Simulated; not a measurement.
# Spectral function of monolayer BiBrO

A single sheet of BiBrO, cut from the crystal (space group P4/nmm), with relaxed atoms (a = 3.916 Å in the plane). On the left, the states along lines of the zone; on the right, cuts at fixed wave vector, each scaled to its own maximum. Calculated with the r²SCAN functional (a plane-wave cutoff of 500 eV and 8 × 8 × 1 k-points). Zero is the highest filled state on the path.

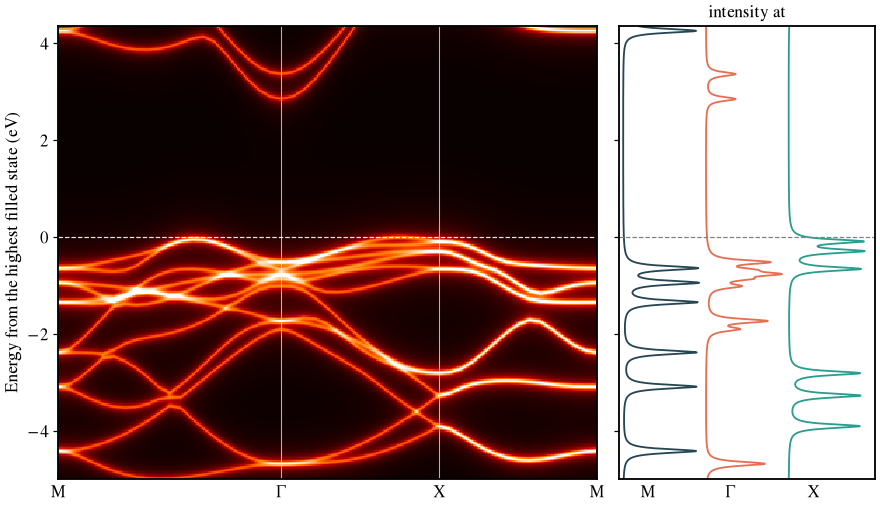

The highest filled state on the path lies between X and Γ, about 29 % of the way from X, the lowest empty one at Γ: an indirect gap of 2.85 eV, with 3.37 eV for the smallest vertical step, at Γ. Read downwards, the filled peaks at X begin at −0.09 and −0.29 eV.

For this picture levels are drawn 100 meV wide (full width at half height), and joined by number between the computed points, so a crossing can look like a narrow gap; bright means much weight. No photoemission matrix elements are included. Photoemission itself sees only the part below zero. Gaps from this functional are too small as a rule. Spin–orbit coupling is left out; a second run with it takes the gap on the mesh from 2.85 to 2.46 eV.

Cost of the run (SCF, states at listed k-points, fields at the nuclei and DOS, r2SCAN, BiBrO, 6 atoms, k-mesh 8×8×1, cutoff 500 eV): 34 s of wall time on 2 threads of Arm Neoverse V2, shared host.
